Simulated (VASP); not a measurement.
# A VASP study of EuCd2Sb2 (r2SCAN + rVV10 + U): structure first, properties next, part 9 of 12

Aim: relax EuCd2Sb2 with r2SCAN + rVV10 + U, compute its properties on that cell and hold them against experiment. The start is a computed cell from the Materials Project.

VASP 6.6.1, plane waves and PAW; the level of theory is named at each step.

Still holding for the runs below: The cell holds one magnetic atom, so no antiferromagnetic order fits into it. Experiment finds antiferromagnetic order in this phase (below 7.4 K, arxiv:1806.00559), so this ferromagnetic run describes another state. The gap is under twice the smearing width, so the edge states are partly filled and the run can't tell a small gap from a semimetal.

So far, gap on the k-mesh (eV): step 2 (full relaxation (r2SCAN + rVV10 + U)) 0.202; step 3 (single point with fields (r2SCAN + rVV10 + U)) 0.202; step 5 (total and projected DOS (r2SCAN + rVV10 + U)) 0.202; step 7 (volume scan with r2SCAN + rVV10 + U) 0.253.

### Step 8. Volume scan with r2SCAN + rVV10 + U (run 2)

Level of this step: r2SCAN with rVV10, DFT+U (Eu f 6 eV), spin-polarised from a ferromagnetic start; plane waves and PAW (Eu, Cd, Sb) (VASP).

INCAR

```
SYSTEM = EuCd2Sb2
PREC = Accurate
ENCUT = 450
EDIFF = 1E-06
NELM = 150
ISMEAR = 1
SIGMA = 0.2
LREAL = .FALSE.
ALGO = Normal
METAGGA = R2SCAN
LUSE_VDW = .TRUE.
IVDW_NL = 2
BPARAM = 11.95
CPARAM = 0.0093
LASPH = .TRUE.
NBANDS = 34
ISPIN = 2
MAGMOM = 6.668 -0.009 -0.009 -0.026 -0.026
LDAU = .TRUE.
LDAUTYPE = 2
LDAUL = 3 -1 -1
LDAUU = 6 0 0
LDAUJ = 0 0 0
LDAUPRINT = 1
LMAXMIX = 6
AMIX = 0.2
BMIX = 1E-04
AMIX_MAG = 0.8
BMIX_MAG = 1E-04
LORBIT = 11
LWAVE = .FALSE.
LCHARG = .FALSE.
KPAR = 4
ISIF = 2
```

POSCAR

```
EuCd2Sb2
1.0
    4.6554337361      0.0000000000      0.0000000000
   -2.3277168680      4.0317238811      0.0000000000
    0.0000000000      0.0000000000      7.6185065521
Eu Cd Sb
1 2 2
Direct
    0.0000000000      0.0000000000      0.0000000000
    0.6666666700      0.3333333300      0.3670511780
    0.3333333300      0.6666666700      0.6329488220
    0.6666666700      0.3333333300      0.7531574758
    0.3333333300      0.6666666700      0.2468425242
```

KPOINTS

```
Automatic mesh
0
Gamma
6 6 3
0 0 0
```

The projector-augmented-wave data sets are Eu, Cd and Sb (PBE family, release 64).

Command:

```console
> mpirun -np 4 vasp_std
```

The log of the run:

```text
[... set-up lines as in an earlier step ...]
 entering main loop
       N       E                     dE             d eps       ncg     rms          rms(c)
Total rVV10 correction in eV:      1.5774777    65.9557333
Total rVV10 correction in eV:      1.5774777    65.9557333
Total rVV10 correction in eV:      1.5774777    65.9557333
Total rVV10 correction in eV:      1.5774777    65.9557333
DAV:   1     0.251209770868E+03    0.25121E+03   -0.19767E+04  3296   0.425E+03
DAV:   2    -0.845378368908E+02   -0.33575E+03   -0.30329E+03  3294   0.517E+02
DAV:   3    -0.133291196159E+03   -0.48753E+02   -0.47667E+02  3410   0.170E+02
DAV:   4    -0.137987371911E+03   -0.46962E+01   -0.46608E+01  4340   0.435E+01
DAV:   5    -0.138423472338E+03   -0.43610E+00   -0.43469E+00  4354   0.120E+01    0.786E+01
Total rVV10 correction in eV:      1.5777380    65.9557323
Total rVV10 correction in eV:      1.5777380    65.9557323
Total rVV10 correction in eV:      1.5777380    65.9557323
Total rVV10 correction in eV:      1.5777380    65.9557323
DAV:   6    -0.131844735411E+03    0.65787E+01   -0.15770E+01  3514   0.630E+01    0.422E+01
Total rVV10 correction in eV:      1.5848074    65.9557323
Total rVV10 correction in eV:      1.5848074    65.9557323
Total rVV10 correction in eV:      1.5848074    65.9557323
Total rVV10 correction in eV:      1.5848074    65.9557323
DAV:   7    -0.132164536972E+03   -0.31980E+00   -0.31160E+00  3984   0.244E+01    0.247E+01
Total rVV10 correction in eV:      1.5935916    65.9557323
Total rVV10 correction in eV:      1.5935916    65.9557323
Total rVV10 correction in eV:      1.5935916    65.9557323
Total rVV10 correction in eV:      1.5935916    65.9557323
DAV:   8    -0.132170923018E+03   -0.63860E-02   -0.55577E-01  4384   0.118E+01    0.140E+01
Total rVV10 correction in eV:      1.6028678    65.9557323
Total rVV10 correction in eV:      1.6028678    65.9557323
Total rVV10 correction in eV:      1.6028678    65.9557323
Total rVV10 correction in eV:      1.6028678    65.9557323
DAV:   9    -0.132133930148E+03    0.36993E-01   -0.29526E-01  3904   0.115E+01    0.873E+00
Total rVV10 correction in eV:      1.6166069    65.9557323
Total rVV10 correction in eV:      1.6166069    65.9557323
Total rVV10 correction in eV:      1.6166069    65.9557323
Total rVV10 correction in eV:      1.6166069    65.9557323
DAV:  10    -0.132161373671E+03   -0.27444E-01   -0.29350E-01  3752   0.991E+00    0.688E+00
Total rVV10 correction in eV:      1.6163376    65.9557323
Total rVV10 correction in eV:      1.6163376    65.9557323
Total rVV10 correction in eV:      1.6163376    65.9557323
Total rVV10 correction in eV:      1.6163376    65.9557323
DAV:  11    -0.132151702443E+03    0.96712E-02   -0.74936E-02  3792   0.524E+00    0.177E+00
Total rVV10 correction in eV:      1.6158126    65.9557323
Total rVV10 correction in eV:      1.6158126    65.9557323
Total rVV10 correction in eV:      1.6158126    65.9557323
Total rVV10 correction in eV:      1.6158126    65.9557323
DAV:  12    -0.132151248592E+03    0.45385E-03   -0.96887E-03  4392   0.156E+00    0.115E+00
Total rVV10 correction in eV:      1.6149679    65.9557323
Total rVV10 correction in eV:      1.6149679    65.9557323
Total rVV10 correction in eV:      1.6149679    65.9557323
Total rVV10 correction in eV:      1.6149679    65.9557323
DAV:  13    -0.132150594700E+03    0.65389E-03   -0.44680E-03  3616   0.148E+00    0.143E+00
Total rVV10 correction in eV:      1.6150573    65.9557323
Total rVV10 correction in eV:      1.6150573    65.9557323
Total rVV10 correction in eV:      1.6150573    65.9557323
Total rVV10 correction in eV:      1.6150573    65.9557323
DAV:  14    -0.132150799027E+03   -0.20433E-03   -0.18132E-03  4224   0.436E-01    0.488E-01
Total rVV10 correction in eV:      1.6146229    65.9557323
Total rVV10 correction in eV:      1.6146229    65.9557323
Total rVV10 correction in eV:      1.6146229    65.9557323
Total rVV10 correction in eV:      1.6146229    65.9557323
DAV:  15    -0.132150718371E+03    0.80656E-04   -0.66672E-04  3328   0.207E-01    0.346E-01
Total rVV10 correction in eV:      1.6144496    65.9557323
Total rVV10 correction in eV:      1.6144496    65.9557323
Total rVV10 correction in eV:      1.6144496    65.9557323
Total rVV10 correction in eV:      1.6144496    65.9557323
DAV:  16    -0.132150721884E+03   -0.35128E-05   -0.73840E-05  3912   0.612E-02    0.232E-01
Total rVV10 correction in eV:      1.6144783    65.9557323
Total rVV10 correction in eV:      1.6144783    65.9557323
Total rVV10 correction in eV:      1.6144783    65.9557323
Total rVV10 correction in eV:      1.6144783    65.9557323
DAV:  17    -0.132150720725E+03    0.11593E-05   -0.17380E-05  3448   0.658E-02    0.619E-02
Total rVV10 correction in eV:      1.6145277    65.9557323
Total rVV10 correction in eV:      1.6145277    65.9557323
Total rVV10 correction in eV:      1.6145277    65.9557323
Total rVV10 correction in eV:      1.6145277    65.9557323
DAV:  18    -0.132150719595E+03    0.11296E-05   -0.47299E-06  3200   0.264E-02    0.280E-02
Total rVV10 correction in eV:      1.6145219    65.9557323
Total rVV10 correction in eV:      1.6145219    65.9557323
Total rVV10 correction in eV:      1.6145219    65.9557323
Total rVV10 correction in eV:      1.6145219    65.9557323
DAV:  19    -0.132150719807E+03   -0.21169E-06   -0.26898E-06  2120   0.423E-02
Total rVV10 correction in eV:      1.6145152    65.9557323
Total rVV10 correction in eV:      1.6145152    65.9557323
Total rVV10 correction in eV:      1.6145152    65.9557323
Total rVV10 correction in eV:      1.6145152    65.9557323
Total rVV10 correction in eV:      1.6145297    65.9557323
Total rVV10 correction in eV:      1.6145297    65.9557323
Total rVV10 correction in eV:      1.6145297    65.9557323
Total rVV10 correction in eV:      1.6145297    65.9557323
   1 F= -.13215072E+03 E0= -.13215097E+03  d E =0.754813E-03  mag=     6.9995
```

Elapsed: 2.3 min, on 4 MPI ranks of Intel Xeon 6975P-C (Granite Rapids), shared host; peak memory 2.3 GiB; 9.3 min of CPU time.

From OUTCAR (step 8):

```text
   ENCUT  =  450.0 eV  33.07 Ry    5.75 a.u.   8.05  8.05 13.18*2*pi/ulx,y,z

   NELECT =      51.0000    total number of electrons

atom =   1  type =  1  l = 3

 onsite density matrix

spin component  1

  0.9776  0.0000  0.0000 -0.0012 -0.0000 -0.0000 -0.0000
  0.0000  0.9778 -0.0000 -0.0000  0.0014 -0.0000  0.0000
  0.0000 -0.0000  0.9779  0.0000  0.0000  0.0014  0.0000
 -0.0012 -0.0000  0.0000  0.9792 -0.0000  0.0000 -0.0000
 -0.0000  0.0014  0.0000 -0.0000  0.9779  0.0000  0.0000
 -0.0000 -0.0000  0.0014  0.0000  0.0000  0.9778  0.0000
 -0.0000  0.0000  0.0000 -0.0000  0.0000  0.0000  0.9794

spin component  2

  0.0009 -0.0000  0.0000  0.0007 -0.0000  0.0000  0.0000
 -0.0000  0.0015  0.0000 -0.0000 -0.0002  0.0000 -0.0000
  0.0000  0.0000  0.0006  0.0000  0.0000 -0.0002  0.0000
  0.0007 -0.0000  0.0000  0.0007 -0.0000  0.0000  0.0000
 -0.0000 -0.0002  0.0000 -0.0000  0.0006 -0.0000  0.0000
  0.0000  0.0000 -0.0002  0.0000 -0.0000  0.0015 -0.0000
  0.0000 -0.0000  0.0000  0.0000  0.0000 -0.0000  0.0005

 occupancies and eigenvectors

  o =  0.0001  v =  0.0000  0.0000  0.0000  0.0000  0.0000  0.0000  0.0000 -0.6562  0.0000  0.0000  0.7546 -0.0000 -0.0000 -0.0000      0.0000  0.0000  0.0000  0.0000  0.0000  0.0000  0.0000  0.0000  0.0000  0.0000  0.0000  0.0000  0.0000  0.0000
  o =  0.0005  v =  0.0000  0.0000  0.0000  0.0000  0.0000  0.0000  0.0000 -0.0000 -0.0000 -0.0000  0.0000 -0.0000 -0.0000  1.0000      0.0000  0.0000  0.0000  0.0000  0.0000  0.0000  0.0000  0.0000  0.0000  0.0000  0.0000  0.0000  0.0000  0.0000
  o =  0.0006  v =  0.0000  0.0000  0.0000  0.0000  0.0000  0.0000  0.0000 -0.0000 -0.1776  0.6699 -0.0000 -0.7006  0.1698  0.0000      0.0000  0.0000  0.0000  0.0000  0.0000  0.0000  0.0000  0.0000  0.0000  0.0000  0.0000  0.0000  0.0000  0.0000
  o =  0.0006  v =  0.0000  0.0000  0.0000  0.0000  0.0000  0.0000  0.0000 -0.0000 -0.1698 -0.7006 -0.0000 -0.6699 -0.1776 -0.0000      0.0000  0.0000  0.0000  0.0000  0.0000  0.0000  0.0000  0.0000  0.0000  0.0000  0.0000  0.0000  0.0000  0.0000
  o =  0.0015  v =  0.0000  0.0000  0.0000  0.0000  0.0000  0.0000  0.0000 -0.0000 -0.6110 -0.1907 -0.0000  0.1549  0.7525 -0.0000      0.0000  0.0000  0.0000  0.0000  0.0000  0.0000  0.0000  0.0000  0.0000  0.0000  0.0000  0.0000  0.0000  0.0000
  o =  0.0015  v =  0.0000  0.0000  0.0000  0.0000  0.0000  0.0000  0.0000 -0.0000 -0.7525  0.1549 -0.0000  0.1907 -0.6110  0.0000      0.0000  0.0000  0.0000  0.0000  0.0000  0.0000  0.0000  0.0000  0.0000  0.0000  0.0000  0.0000  0.0000  0.0000
  o =  0.0015  v =  0.0000  0.0000  0.0000  0.0000  0.0000  0.0000  0.0000  0.7546 -0.0000 -0.0000  0.6562  0.0000  0.0000  0.0000      0.0000  0.0000  0.0000  0.0000  0.0000  0.0000  0.0000  0.0000  0.0000  0.0000  0.0000  0.0000  0.0000  0.0000
  o =  0.9765  v =  0.0000 -0.5247 -0.4752 -0.0000  0.4976  0.5012  0.0000  0.0000  0.0000  0.0000  0.0000  0.0000  0.0000  0.0000      0.0000  0.0000  0.0000  0.0000  0.0000  0.0000  0.0000  0.0000  0.0000  0.0000  0.0000  0.0000  0.0000  0.0000
  o =  0.9765  v = -0.0000  0.5012 -0.4976  0.0000 -0.4752  0.5247  0.0000  0.0000  0.0000  0.0000  0.0000  0.0000  0.0000  0.0000      0.0000  0.0000  0.0000  0.0000  0.0000  0.0000  0.0000  0.0000  0.0000  0.0000  0.0000  0.0000  0.0000  0.0000
  o =  0.9770  v =  0.8867  0.0000 -0.0000  0.4624  0.0000 -0.0000  0.0000  0.0000  0.0000  0.0000  0.0000  0.0000  0.0000  0.0000      0.0000  0.0000  0.0000  0.0000  0.0000  0.0000  0.0000  0.0000  0.0000  0.0000  0.0000  0.0000  0.0000  0.0000
  o =  0.9793  v = -0.0000  0.4976 -0.5012  0.0000  0.5248 -0.4752  0.0000  0.0000  0.0000  0.0000  0.0000  0.0000  0.0000  0.0000      0.0000  0.0000  0.0000  0.0000  0.0000  0.0000  0.0000  0.0000  0.0000  0.0000  0.0000  0.0000  0.0000  0.0000
  o =  0.9793  v = -0.0000  0.4752  0.5248  0.0000  0.5012  0.4976 -0.0000  0.0000  0.0000  0.0000  0.0000  0.0000  0.0000  0.0000      0.0000  0.0000  0.0000  0.0000  0.0000  0.0000  0.0000  0.0000  0.0000  0.0000  0.0000  0.0000  0.0000  0.0000
  o =  0.9794  v =  0.0000 -0.0000 -0.0000 -0.0000 -0.0000 -0.0000 -1.0000  0.0000  0.0000  0.0000  0.0000  0.0000  0.0000  0.0000      0.0000  0.0000  0.0000  0.0000  0.0000  0.0000  0.0000  0.0000  0.0000  0.0000  0.0000  0.0000  0.0000  0.0000
  o =  0.9798  v = -0.4624 -0.0000  0.0000  0.8867 -0.0000  0.0000 -0.0000  0.0000  0.0000  0.0000  0.0000  0.0000  0.0000  0.0000      0.0000  0.0000  0.0000  0.0000  0.0000  0.0000  0.0000  0.0000  0.0000  0.0000  0.0000  0.0000  0.0000  0.0000

 E-fermi :   4.5222

 spin component 1
 k-point     1 :       0.0000    0.0000    0.0000
  band No.  band energies     occupation
    ...
     25       2.6201      1.00000
     26       2.6499      1.00000
     27       4.3311      1.01984
     28       4.3959      0.93353
     29       4.3959      0.93353
     30       4.7302     -0.02881
     31       5.4079     -0.00000
     32       5.9917     -0.00000
     33       6.2787     -0.00000
     34       6.2787     -0.00000

 k-point     2 :       0.1667    0.0000    0.0000
  band No.  band energies     occupation
    ...
     25       2.6214      1.00000
     26       2.7253      1.00000
     27       2.9295      1.00000
     28       3.7469      1.00000
     29       3.8364      1.00001
     30       5.4468     -0.00000
     31       5.8151     -0.00000
     32       6.4933     -0.00000
     33       7.0587     -0.00000
     34       7.1781     -0.00000

  Total        1.9554022      1.9554022      1.8233025      0.0000000     -0.0000000     -0.0000000
  in kB       21.9091692     21.9091692     20.4290674      0.0000000     -0.0000000     -0.0000000
  external PRESSURE =      21.4158019 kB  Pullay stress =       0.0000000 kB

 POSITION                                       TOTAL-FORCE (eV/Angst)
 -----------------------------------------------------------------------------------
      0.00000      0.00000      0.00000        -0.000000      0.000000      0.000000
      2.32772      1.34391      2.79638         0.000000      0.000000     -0.001721
     -0.00000      2.68782      4.82212        -0.000000     -0.000000      0.001721
      2.32772      1.34391      5.73794        -0.000000      0.000000      0.144601
     -0.00000      2.68782      1.88057         0.000000      0.000000     -0.144601
 -----------------------------------------------------------------------------------
    total drift:                                0.000000     -0.000000      0.000000

  FREE ENERGIE OF THE ION-ELECTRON SYSTEM (eV)
  ---------------------------------------------------
  free  energy   TOTEN  =      -132.1507198069 eV

  energy  without entropy=     -132.1514746201  energy(sigma->0) =     -132.15097141

 magnetization (x)
# of ion       s       p       d       f       tot
--------------------------------------------------
    1       -0.025  -0.194   0.051   6.834   6.667
    2       -0.003  -0.005  -0.001   0.000  -0.009
    3       -0.003  -0.005  -0.001   0.000  -0.009
    4       -0.006  -0.021   0.001   0.000  -0.026
    5       -0.006  -0.021   0.001   0.000  -0.026
--------------------------------------------------
tot         -0.043  -0.246   0.052   6.834   6.597

[... 3 parts as in an earlier step ...]

[... 18 further parts left out ...]
```

Numbers from this step:

```yaml
free_energy_toten: -132.1507 eV
energy_at_zero_smearing: -132.1510 eV
fermi_energy: 4.522 eV
pressure: 2.142 GPa
moment_of_the_cell_from_the_last_line_of_the_log: 7.000 μB
conduction_bottom_at_k: 0, 0, 0.3333
gap_on_the_k_mesh: 0.2556 eV
least_direct_gap_on_the_k_mesh: 0.3343 eV
```

Force by atom:

```tsv
atom	x (eV/Å)	y (eV/Å)	z (eV/Å)	size
Eu1	0.000	0.000	0.000	0.000
Cd2	0.000	0.000	-0.002	0.002
Cd3	0.000	0.000	0.002	0.002
Sb4	0.000	0.000	0.145	0.145
Sb5	0.000	0.000	-0.145	0.145
```

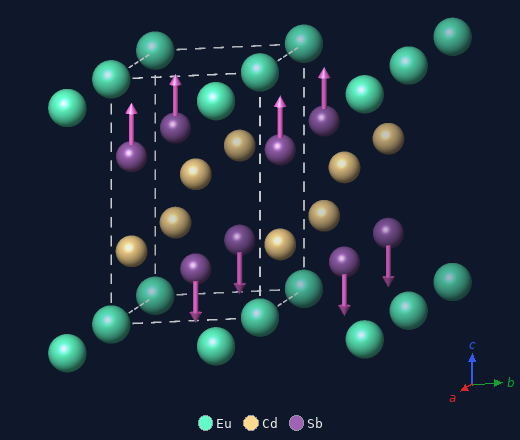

Force as arrows, the longest 0.145 eV/Å. 2×2×1 cells are drawn. Some periodic images of atoms are drawn too.

The pressure falls from 3.42 to 2.14 GPa.

### Step 9. Volume scan with r2SCAN + rVV10 + U (run 3)

INCAR is that of step 8.

POSCAR: that of step 8 with these lines changed.

```diff
@@ -2,5 +2,5 @@
 1.0
-    4.6554337361      0.0000000000      0.0000000000
-   -2.3277168680      4.0317238811      0.0000000000
-    0.0000000000      0.0000000000      7.6185065521
+    4.6875411903      0.0000000000      0.0000000000
+   -2.3437705951      4.0595297520      0.0000000000
+    0.0000000000      0.0000000000      7.6710496369
 Eu Cd Sb
```

KPOINTS is that of step 8.

Command:

```console
> mpirun -np 4 vasp_std
```

The log of the run:

```text
[... set-up lines as in an earlier step ...]
 entering main loop
       N       E                     dE             d eps       ncg     rms          rms(c)
Total rVV10 correction in eV:      1.5920151    65.9557333
Total rVV10 correction in eV:      1.5920151    65.9557333
Total rVV10 correction in eV:      1.5920151    65.9557333
Total rVV10 correction in eV:      1.5920151    65.9557333
DAV:   1     0.255713674293E+03    0.25571E+03   -0.19684E+04  3236   0.412E+03
DAV:   2    -0.828789614953E+02   -0.33859E+03   -0.30552E+03  3262   0.509E+02
DAV:   3    -0.133199223394E+03   -0.50320E+02   -0.48994E+02  3426   0.173E+02
DAV:   4    -0.137955241376E+03   -0.47560E+01   -0.47160E+01  4318   0.440E+01
DAV:   5    -0.138409041226E+03   -0.45380E+00   -0.45254E+00  4434   0.122E+01    0.784E+01
Total rVV10 correction in eV:      1.5925408    65.9557338
Total rVV10 correction in eV:      1.5925408    65.9557338
Total rVV10 correction in eV:      1.5925408    65.9557338
Total rVV10 correction in eV:      1.5925408    65.9557338
[...]
Total rVV10 correction in eV:      1.6294745    65.9557339
DAV:  17    -0.132182939404E+03    0.64969E-06   -0.16375E-05  3494   0.645E-02    0.113E-01
Total rVV10 correction in eV:      1.6295047    65.9557339
Total rVV10 correction in eV:      1.6295047    65.9557339
Total rVV10 correction in eV:      1.6295047    65.9557339
Total rVV10 correction in eV:      1.6295047    65.9557339
DAV:  18    -0.132182938274E+03    0.11297E-05   -0.48307E-06  3184   0.173E-02    0.206E-02
Total rVV10 correction in eV:      1.6295124    65.9557339
Total rVV10 correction in eV:      1.6295124    65.9557339
Total rVV10 correction in eV:      1.6295124    65.9557339
Total rVV10 correction in eV:      1.6295124    65.9557339
DAV:  19    -0.132182938747E+03   -0.47225E-06   -0.23966E-06  2292   0.378E-02
Total rVV10 correction in eV:      1.6295052    65.9557339
Total rVV10 correction in eV:      1.6295052    65.9557339
Total rVV10 correction in eV:      1.6295052    65.9557339
Total rVV10 correction in eV:      1.6295052    65.9557339
Total rVV10 correction in eV:      1.6295181    65.9557339
Total rVV10 correction in eV:      1.6295181    65.9557339
Total rVV10 correction in eV:      1.6295181    65.9557339
Total rVV10 correction in eV:      1.6295181    65.9557339
   1 F= -.13218294E+03 E0= -.13218314E+03  d E =0.615410E-03  mag=     6.9980
```

Run time: 2.3 min. Hardware: 4 MPI ranks; peak memory 2.3 GiB.

From OUTCAR (step 9):

```text
  Total        0.9226005      0.9226005      0.8675074      0.0000000      0.0000000      0.0000000
  in kB       10.1262504     10.1262504      9.5215609      0.0000000      0.0000000      0.0000000
  external PRESSURE =       9.9246872 kB  Pullay stress =       0.0000000 kB

 POSITION                                       TOTAL-FORCE (eV/Angst)
 -----------------------------------------------------------------------------------
      0.00000      0.00000      0.00000         0.000000      0.000000      0.000000
      2.34377      1.35318      2.81567        -0.000000     -0.000000      0.000981
     -0.00000      2.70635      4.85538         0.000000      0.000000     -0.000981
      2.34377      1.35318      5.77751         0.000000     -0.000000      0.071521
     -0.00000      2.70635      1.89354         0.000000      0.000000     -0.071521
 -----------------------------------------------------------------------------------
    total drift:                                0.000000     -0.000000      0.000000

  FREE ENERGIE OF THE ION-ELECTRON SYSTEM (eV)
  ---------------------------------------------------
  free  energy   TOTEN  =      -132.1829387466 eV

  energy  without entropy=     -132.1835541567  energy(sigma->0) =     -132.18314388

 magnetization (x)
# of ion       s       p       d       f       tot
--------------------------------------------------
    1       -0.025  -0.195   0.050   6.837   6.667
    2       -0.003  -0.005  -0.001   0.000  -0.009
    3       -0.003  -0.005  -0.001   0.000  -0.009
    4       -0.006  -0.021   0.001   0.000  -0.026
    5       -0.006  -0.021   0.001   0.000  -0.026
--------------------------------------------------
tot         -0.043  -0.247   0.050   6.837   6.598

[... 1 part as in an earlier step ...]

[... 2 further parts left out ...]
[key lines of the parts left out:]
E-fermi :   4.3093
```

The pressure falls from 2.14 to 0.99 GPa.

The run ends at a pressure of 0.99 GPa, with forces up to 0.072 eV/Å.

(Part 9 of 12 ends here.)

[Lines on the potential files, build, host, timing and source positions are cut from VASP's logs without a mark.]

[Logs are printed without paths, hosts, clocks, repeated set-up lines and the standing remarks that a program may print on its own settings, such as how far it seeks lower states.]

[Hosts, paths, dates, database ids (printed as entryN), source tags and the programs' standing remarks are cut or masked in the printed files.]

[A measured line is paired with the nearest computed mode of its activity, which favours agreement.]

[In band tables of VASP the shares of atoms and orbitals are scaled to a sum of 1 inside the atoms' spheres.]
